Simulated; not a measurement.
# Bands, cutoff and cost in G0W0 for GaGeTe (layers cut from the bulk crystal)

Wanted: a G0W0 gap for GaGeTe (layers cut from the bulk crystal) that is converged in bands and cutoff, or an estimate of the limit.

Method: G0W0 on PBE, plane waves, PAW; PAW set soft_1.

## (1) The starting structure

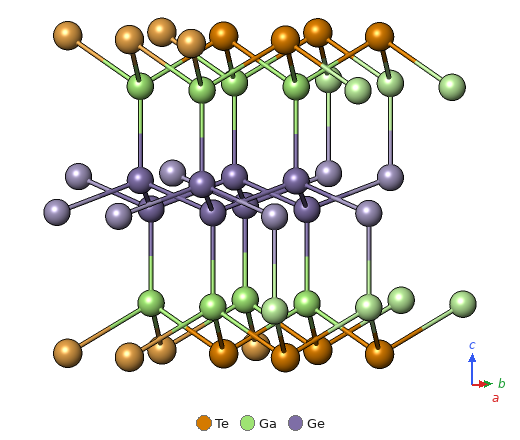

The cell as given, from the side, with the c axis up (tellurium orange, gallium green, germanium purple). 2×2×1 cells are drawn. Some periodic images of atoms are drawn too.

The cell holds 6 atoms: 2 Te, 2 Ga and 2 Ge. Cell: a = 4.072 Å, b = 4.072 Å, c = 39.700 Å, α = 90.0°, β = 90.0°, γ = 120.0°. It derives from GaGeTe. Vacuum lies along c.

The structure was relaxed with PBE-D3(BJ). The runs that relaxed it are not among those shown. Spin-orbit coupling is left out unless a step names it. The Coulomb interaction is cut off across the vacuum.

## (2) 111 empty bands, screening to 19.5 eV

G0W0 replaces the xc potential by the self-energy, built once from these orbitals. Only a window of levels is corrected, while the sums run over the empty bands that the input names. This step takes PAW set soft_1 files.

Input file input.yaml:

```yaml
crystal:
  lattice:
    - [4.0721207881, 0.0, 0.0]
    - [-2.0360603941, 3.5265600498, 0.0]
    - [0.0, 0.0, 39.7]
  atoms:
    - { symbol: Te, position: [0.8863649167, 0.7727298333, 0.396238935] }
    - { symbol: Ga, position: [0.21969825, 0.4393965, 0.4283536047] }
    - { symbol: Ge, position: [0.21969825, 0.4393965, 0.4898808998] }
    - { symbol: Ge, position: [0.5530315833, 0.1060631667, 0.5101191002] }
    - { symbol: Ga, position: [0.5530315833, 0.1060631667, 0.5716463953] }
    - { symbol: Te, position: [0.8863649167, 0.7727298333, 0.603761065] }
  periodic: [true, true, false]
kpoints:
  mp_grid: { grid: [6, 6, 1] }
hamiltonian:
  xc: pbe
  pseudopotentials: { kind: paw, paw: { folder: soft_1 } }
scf:
  occupations: { method: fixed }
gw:
  n_empty_bands: 111
  ecut_chi: 19.5
  qp_bands: [v2, c2]
  qp_kpoints: band_edges
  screening: { model: contour_deformation }
```

Command:

```bash
dft run input.yaml --threads 4 --pin off --max-ram 17510MiB --backend cpu --events-out ev --progress --plain --runs-dir out
```

Numbers of over 12 decimals in the logs are rounded to 6 here.

Output:

```text
Engine: dft, aarch64-unknown-linux-gnu
Pseudopotentials: kind: paw
Pseudopotential: Te, paw, valence charge 16, recommended cutoff 420 eV (normal), soft_1/Te.paw
Pseudopotential: Ga, paw, valence charge 13, recommended cutoff 420 eV (normal), soft_1/Ga.paw
Pseudopotential: Ge, paw, valence charge 14, recommended cutoff 420 eV (normal), soft_1/Ge.paw
Functional definition: PBE
  parameter kappa = 0.804
  parameter beta = 0.066725
  exchange = pbe_x(kappa = kappa, mu = beta*pi^2/3)
  correlation = pbe_c(beta = beta)
Crystal: 6 atoms, lattice volume = 570.115 Å³
Basis set: ecut = 420 eV, 11125 PW (Γ)
Bands: 52, of which v1, the nominal top of the filled ones, is band 43 counted from 1 (42 counted from 0)
Symmetry: 12 space group operations
Space group: P-3m1 (ITA 164), of the structure as read, at distance tolerance 8.3e-5 Å
k-points: 7 of 36
Non-local potential: Te, projectors of the file, l = 0: 2, l = 1: 2, l = 2: 2, l = 3: 1
Non-local potential: Ga, projectors of the file, l = 0: 2, l = 1: 2, l = 2: 3, l = 3: 1
Non-local potential: Ge, projectors of the file, l = 0: 2, l = 1: 2, l = 2: 3, l = 3: 1
PAW form: soft (Blöchl's): semilocal exchange-correlation on the pseudo side does not see the compensation charge
PAW one-centre angular grid: Te, 590 points (default); XC on 64 Gauss nodes
PAW one-centre angular grid: Ga, 590 points (default); XC on 64 Gauss nodes
PAW one-centre angular grid: Ge, 590 points (default); XC on 64 Gauss nodes
Initial density: superposition of atomic densities (neutral atoms: chi_scale 0, normalization atom)
Initial wavefunctions: pseudopotential atomic-orbital guess
Functional: x = pbe(κ = 0.804, μ = 0.219515), c = pbe(β = 0.066725)
iter 1 solved again at ethr=2.00e-3 eV; its pass at ethr=3.10e-3 eV (dr2=1.72e0 eV) is discarded
SCF iter   1: F=—  HF=-30117.762428 eV  |F-HF|=—  |Δ(HF+E_count)|=         —  Δρ=1.60e-2  dr2=1.72e0  ethr=2.00e-3  ⟨swp⟩=1.7  Hψ=1727  notcnv=0  defer=45
preconditioner: auto → Resta (q_TF=auto, 1.991 Å⁻¹)  ε∞=1.7  [insulator: Δε(μ)=0.521 eV  Ē_g=12.679 eV  n_scr=90 (ndim 8)  ℏωp=10.5 eV  f_vac=0.693  ε∞_Penn≈1.7  vacuum switching on, ρ_ref=1.2e-2 e/Å³]
SCF iter   2: F=—  HF=-30117.628657 eV  |F-HF|=—  |Δ(HF+E_count)|=   1.34e-1  Δρ=9.09e-3  dr2=8.16e-1  ethr=2.00e-3  ⟨swp⟩=4.0  Hψ=605  notcnv=0  defer=49
SCF iter   3: F=—  HF=-30117.633361 eV  |F-HF|=—  |Δ(HF+E_count)|=   4.70e-3  Δρ=5.43e-3  dr2=7.35e-1  ethr=9.49e-4  ⟨swp⟩=3.9  Hψ=543  notcnv=0  defer=49
SCF iter   4: F=—  HF=-30117.549345 eV  |F-HF|=—  |Δ(HF+E_count)|=   8.40e-2  Δρ=1.09e-3  dr2=1.17e-2  ethr=8.55e-4  ⟨swp⟩=3.7  Hψ=482  notcnv=0  defer=49
SCF iter   5: F=—  HF=-30117.551423 eV  |F-HF|=—  |Δ(HF+E_count)|=   2.08e-3  Δρ=5.42e-4  dr2=1.33e-3  ethr=1.36e-5  ⟨swp⟩=4.0  Hψ=813  notcnv=0  defer=49
SCF iter   6: F=—  HF=-30117.552049 eV  |F-HF|=—  |Δ(HF+E_count)|=   6.26e-4  Δρ=2.29e-4  dr2=5.81e-4  ethr=1.55e-6  ⟨swp⟩=3.0  Hψ=780  notcnv=0  defer=49
SCF iter   7: F=—  HF=-30117.551842 eV  |F-HF|=—  |Δ(HF+E_count)|=   2.07e-4  Δρ=4.32e-5  dr2=1.90e-5  ethr=6.75e-7  ⟨swp⟩=3.0  Hψ=740  notcnv=0  defer=48
SCF iter   8: F=—  HF=-30117.551852 eV  |F-HF|=—  |Δ(HF+E_count)|=   9.74e-6  Δρ=1.57e-5  dr2=1.48e-6  ethr=2.21e-8  ⟨swp⟩=3.0  Hψ=757  notcnv=0  defer=47
SCF iter   9: F=—  HF=-30117.551854 eV  |F-HF|=—  |Δ(HF+E_count)|=   2.53e-6  Δρ=7.13e-6  dr2=2.86e-7  ethr=1.72e-9  ⟨swp⟩=2.9  Hψ=712  notcnv=0  defer=47
SCF iter  10: F=-30117.551854 eV  HF=-30117.551854 eV  |F-HF|=1.22e-8  |Δ(HF+E_count)|=   1.36e-7  Δρ=1.81e-6  dr2=1.91e-8  ethr=1.16e-10  ⟨swp⟩=20.0  Hψ=2104  notcnv=0
SCF 1 converged in 10 iterations: F = -30117.551854 eV  dr2 = 1.91e-8
  greatest PAW one-centre occupation: 0.998 electrons in one spin orbital (limit 2), on the Ge atom at site 3 (counted from 0), in its partial waves of l = 2
NSCF: frozen V_eff on 7 k-points
G₀W₀ screening: q 1/7
[... further progress lines ...]
SCF converged after 10 iterations
Free energy (F): -30117.551854 eV
Harris-Foulkes:  -30117.551854 eV  (|F-HF|=1.22e-8)
Internal energy: -30117.551854 eV  (E = F + TS)
E sigma→0 (E₀):  -30117.551854 eV
Fermi energy:    -5.061970 eV
--- Per-component energies (eV) ---
  E_band       = -2054.711323
  E_kinetic    = 751.903377
  E_local      = -312379.998949  (includes V_loc(G=0)·N_el)
  E_nonlocal   = 379.886004
  E_hartree    = 155911.924200
  E_xc         = -513.269010
  E_vxc        = -443.684819  (∫ρ·V_xc dr)
  E_paw        = -17350.840175  (= ΣΔE_a)
  E_vpaw       = -2186.642312  (= ΣTr[D̂ρ^β])
  E_aug_tail   = -0.000189  (compensation charges beyond the density's cutoff)
  E_ewald      = 143082.842888
  E_smearing   = -0.000000  (= −TS)
  E_closure    = 0.000000  (closes the sum)
  Σ components = -30117.551854   (vs F -30117.551854, Δ=0.00e0)
--- Band table (eV; the first three rows and the last of 7) ---
  k-point 0: bands = [... 39 lower, -5.5443, -5.0673, -5.0673, -5.0620, -4.0901, -3.4631, -2.8406, -1.7535 (-1.7535°), ... 5 higher]
  k-point 1: bands = [... 39 lower, -6.1401, -5.9666, -5.4680, -5.1204, -3.0250, -2.6040, -2.2521, -1.6847, ... 5 higher]
  k-point 2: bands = [... 39 lower, -6.7222, -6.5999, -6.0895, -5.7698, -3.5756, -3.0833, -2.6437, -2.2405, ... 5 higher]
  k-point 6: bands = [... 39 lower, -6.9808, -6.9808, -6.8847, -6.5761, -2.8604, -2.8604, -1.6132, -1.2478, ... 5 higher]
  ° read free of the cell's end (the report's vacuum.weakly_bound_levels)
--- G₀W₀: contour deformation, 6 samples at zero and on the imaginary axis and 2 off it, 36 q-points, 111 empty bands' worth ---
  eigenvalues of the whole cell's RPA ε∞ on this k-mesh (on a slab, of 1 + 4πα/V) = 1.2582, 6.9273, 6.9273; static W/v taken at q = 0 is 0.314024
  bands read: the sum over 154 bands ends inside a degenerate multiplet in 1 slot, whose members it reads at an even weight; the widest, k=6: bands 154 to 155 (counted from 1) at 1/2 each
  gw.qp_kpoints: band_edges: 6 of 7 stored k-points solved, in 1 pass; an edge of the gap read off the rows below is read off those points alone
    valence top: of the k-points left out ik 5 came nearest to being solved in a further pass, in band 43 (counted from 1, as in the quasiparticle table): it holds the edge there only if its correction is more favourable than any solved in that band by at least 1.064 eV; those differ by 0.214 eV
    conduction bottom: of the k-points left out ik 5 came nearest to being solved in a further pass, in band 44 (counted from 1, as in the quasiparticle table): it holds the edge there only if its correction is more favourable than any solved in that band by at least 0.645 eV; those differ by 0.630 eV
  `?` marks the rows in doubt; gw_qp.tsv's column doubts and the gw_qp event give each row's grounds
    ik  band        ε_KS         Σx   Σc(E_QP)       V_xc       Z   E_QP_lin       E_QP  E_QP is
     0    42     -5.0673   -15.3832     1.5687   -14.0919  0.7357    -4.7934    -4.7900  root
     0    43     -5.0620   -14.4172     1.4222   -13.1803  0.7349    -4.8782    -4.8766  root
     0    44     -4.0901   -10.6597    -2.3849   -14.0943  0.7435    -3.1489    -3.0405  root ?
     0    45     -3.4631    -9.8495    -2.8988   -13.6148  0.7452    -2.4673    -2.5966  root ?
     1    42     -5.4680   -15.4120     1.7047   -13.9344  0.7312    -5.2434    -5.2410  root
     1    43     -5.1204   -14.8140     1.5785   -13.4370  0.7330    -4.9208    -4.9189  root
     1    44     -3.0250    -9.6660    -2.8834   -13.3836  0.7389    -2.0851    -2.1907  root ?
     1    45     -2.6040    -8.9939    -3.0756   -12.8509  0.7337    -1.7454    -1.8226  root
     2    42     -6.0895   -15.4220     1.9573   -13.6194  0.7233    -5.9360    -5.9348  root
     2    43     -5.7698   -14.8501     1.8080   -13.1702  0.7235    -5.6426    -5.6418  root
     2    44     -3.5756    -9.1863    -2.7553   -12.7042  0.7409    -2.7424    -2.8129  root
     2    45     -3.0833    -8.0851    -3.0033   -11.6816  0.7396    -2.4596    -2.4900  root
     3    42     -6.3426   -15.4320     2.0632   -13.4981  0.7202    -6.2141    -6.2132  root
     3    43     -6.0624   -14.9465     1.9619   -13.0880  0.7182    -5.9597    -5.9590  root
     3    44     -3.6739    -9.6072    -2.6630   -13.0347  0.7410    -2.8385    -2.9094  root
     3    45     -3.2837    -8.1771    -2.8817   -11.6822  0.7384    -2.6276    -2.6603  root
     4    42     -6.4485   -15.0225     2.1996   -12.8187  0.7195    -6.4527    -6.4527  root
     4    43     -5.4008   -15.0904     1.7269   -13.5551  0.7294    -5.2108    -5.2091  root
     4    44     -2.6835    -9.9744    -2.5161   -13.7976  0.7321    -1.6843    -1.3763  root ?
     4    45     -2.0030    -7.8580    -3.2005   -11.6884  0.7317    -1.3339    -1.3732  root
     6    42     -6.8847   -15.1098     2.4506   -12.5814  0.6862    -6.9630    -6.9625  root
     6    43     -6.5761   -15.3623     2.3743   -12.9753  0.7014    -6.5888    -6.5888  root
     6    44     -2.8604    -8.1433    -3.0513   -11.8717  0.7364    -2.1370    -2.1833  root
     6    45     -2.8604    -8.1433    -3.0513   -11.8717  0.7364    -2.1370    -2.1833  root
```

The job ended after 73 s (4 threads of Arm Neoverse V1, shared host; peak memory 1.5 GiB; 4.7 min of CPU time).

Reading the cycles: dr2 is the Hartree energy of the density residual (eV), the measure of convergence; HF is the Harris–Foulkes estimate of the energy, which meets the free energy F at convergence.

This step gave:

```
bands summed                                 : 154
plane waves in the screening matrix          : 131
q-points in the mesh                         : 36
G0W0 gap on the mesh                         : 1.749 eV
k of the valence top                         : 0, 0, 0
k of the conduction bottom                   : 0, 0, 0
starting gap on the mesh                     : 0.9718 eV
Z at the valence top                         : 0.7357
Z at the conduction bottom                   : 0.7435
least direct G0W0 gap on the computed points : 1.749 eV
```

The gap on the mesh goes from 0.97 eV to 1.75 eV, a correction of +0.78 eV. The program marks an edge row as in doubt. Between the two edge states, bare exchange in place of the xc potential would open the gap by 4.73 eV, and correlation takes back 3.95 eV.

## (3) 315 empty bands, screening to 39 eV

Another rung: the empty bands reach about as high as the screening cutoff, so the two stay in balance.

input.yaml: that of step 2 with these lines changed.

```diff
@@ -21,4 +21,4 @@
 gw:
-  n_empty_bands: 111
-  ecut_chi: 19.5
+  n_empty_bands: 315
+  ecut_chi: 39.0
   qp_bands: [v2, c2]
```

Output:

```text
[...]
Crystal: 6 atoms, lattice volume = 570.115 Å³
Basis set: ecut = 420 eV, 11125 PW (Γ)
Bands: 52, of which v1, the nominal top of the filled ones, is band 43 counted from 1 (42 counted from 0)
Symmetry: 12 space group operations
[...]
k-points: 7 of 36
[...]
SCF iter  10: F=-30117.551854 eV  HF=-30117.551854 eV  |F-HF|=1.22e-8  |Δ(HF+E_count)|=   1.36e-7  Δρ=1.81e-6  dr2=1.91e-8  ethr=1.16e-10  ⟨swp⟩=20.0  Hψ=2104  notcnv=0
SCF 1 converged in 10 iterations: F = -30117.551854 eV  dr2 = 1.91e-8
[...]
NSCF: frozen V_eff on 7 k-points
G₀W₀ screening: q 1/7
[... further progress lines ...]
SCF converged after 10 iterations
Free energy (F): -30117.551854 eV
[...]
Internal energy: -30117.551854 eV  (E = F + TS)
E sigma→0 (E₀):  -30117.551854 eV
Fermi energy:    -5.061970 eV
[...]
--- Band table (eV; the first three rows and the last of 7) ---
  k-point 0: bands = [... 39 lower, -5.5443, -5.0673, -5.0673, -5.0620, -4.0901, -3.4631, -2.8406, -1.7535 (-1.7535°), ... 5 higher]
  k-point 1: bands = [... 39 lower, -6.1401, -5.9666, -5.4680, -5.1204, -3.0250, -2.6040, -2.2521, -1.6847, ... 5 higher]
  k-point 2: bands = [... 39 lower, -6.7222, -6.5999, -6.0895, -5.7698, -3.5756, -3.0833, -2.6437, -2.2405, ... 5 higher]
  k-point 6: bands = [... 39 lower, -6.9808, -6.9808, -6.8847, -6.5761, -2.8604, -2.8604, -1.6132, -1.2478, ... 5 higher]
  ° read free of the cell's end (the report's vacuum.weakly_bound_levels)
[...]
0    42     -5.0673   -15.3832     1.2375   -14.0919  0.7275    -5.1213    -5.1211  root
     0    43     -5.0620   -14.4172     1.1420   -13.1803  0.7274    -5.1573    -5.1568  root
     0    44     -4.0901   -10.6597    -2.7957   -14.0943  0.7345    -3.4132    -3.4513  root
     0    45     -3.4631    -9.8495    -3.1122   -13.6148  0.7378    -2.7706    -2.8100  root
     1    42     -5.4680   -15.4120     1.3896   -13.9344  0.7235    -5.5564    -5.5561  root
     1    43     -5.1204   -14.8140     1.2739   -13.4370  0.7252    -5.2240    -5.2234  root
     1    44     -3.0250    -9.6660    -3.1098   -13.3836  0.7311    -2.3849    -2.4172  root
     1    45     -2.6040    -8.9939    -3.3303   -12.8509  0.7264    -2.0526    -2.0773  root
[...]
6    42     -6.8847   -15.1098     2.2171   -12.5814  0.6820    -7.2015    -7.1959  root
     6    43     -6.5761   -15.3623     2.1213   -12.9753  0.6966    -6.8468    -6.8417  root
     6    44     -2.8604    -8.1433    -3.2812   -11.8717  0.7307    -2.3987    -2.4132  root
     6    45     -2.8604    -8.1433    -3.2812   -11.8717  0.7307    -2.3987    -2.4132  root
```

The job ended after 3.2 min (4 threads; peak memory 3 GiB; 12 min of CPU time).

Numbers from this step:

```
bands summed                                 : 358
plane waves in the screening matrix          : 305
q-points in the mesh                         : 36
G0W0 gap on the mesh                         : 1.670 eV
k of the valence top                         : 0, 0, 0
k of the conduction bottom                   : 0, 0, 0
starting gap on the mesh                     : 0.9718 eV
Z at the valence top                         : 0.7275
Z at the conduction bottom                   : 0.7345
least direct G0W0 gap on the computed points : 1.670 eV
```

Against the run with 6×6×1 mesh, 111 empty bands, screening to 19.5 eV, PAW set soft_1 files, the gap moves by −0.08 eV.

(Part 1 of 2 ends here.)

[Paths, hosts, dates, memory and timing lines, banners, echoed tables and standing remarks are left out of the program output.]

[Logs are printed without paths, hosts, clocks, repeated set-up lines and the standing remarks that a program may print on its own settings, such as how far it seeks lower states.]

[Runs of the session that timed out or met a known fault of the program may be left out.]

[Cells called generated may have been cut or substituted from an entry of the Crystallography Open Database or the Materials Project.]

[Hosts, paths, dates, database ids (printed as entryN), source tags and the programs' standing remarks are cut or masked in the printed files.]
